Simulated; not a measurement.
# Which axis? Three views of CsGeCl₃

CsGeCl₃ (space group R3m, No. 160); a = 7.457 Å and c = 9.202 Å. The picture shows the structure after relaxing cell and atoms with PBEsol.

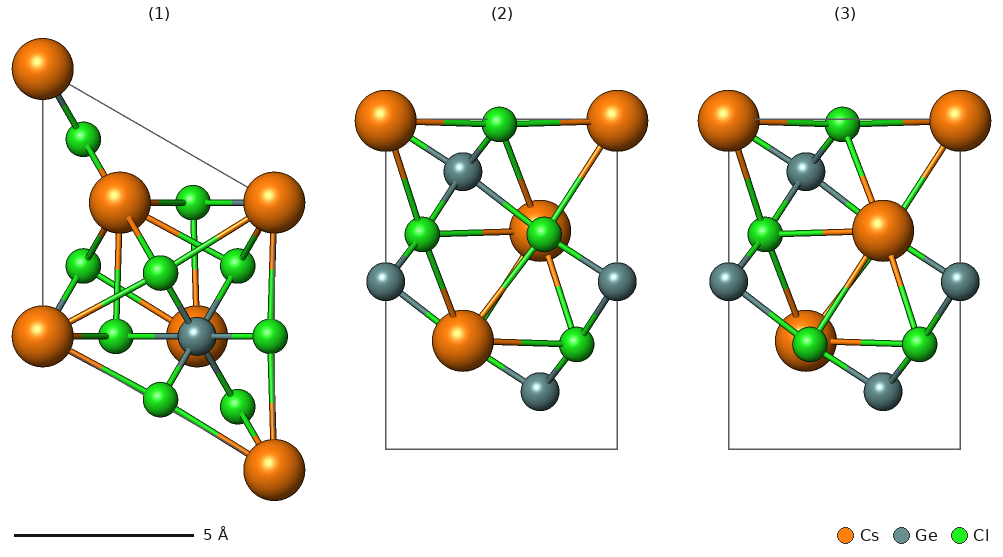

**Which panel looks down c?** Panel (1). Down c the outline of a hexagonal cell is a rhombus with angles of 60° and 120°, 7.46 Å on a side. The other two show rectangles of 6.46 by 9.20 Å, since a and b make an angle of 120° and so one of them is seen foreshortened.

Atoms that lie behind one another merge in such a view: the 21 balls drawn show at 14 places down a, 14 places down b and 15 places down c.

The structure is taken as given: this run doesn't tell whether it is the form that the compound takes at room conditions.

The run (cell relaxation, PBEsol, CsGeCl3, 5 atoms, k-mesh 5×5×5, cutoff 420 eV) took 12 s on 4 threads of Arm Neoverse V2, shared host.
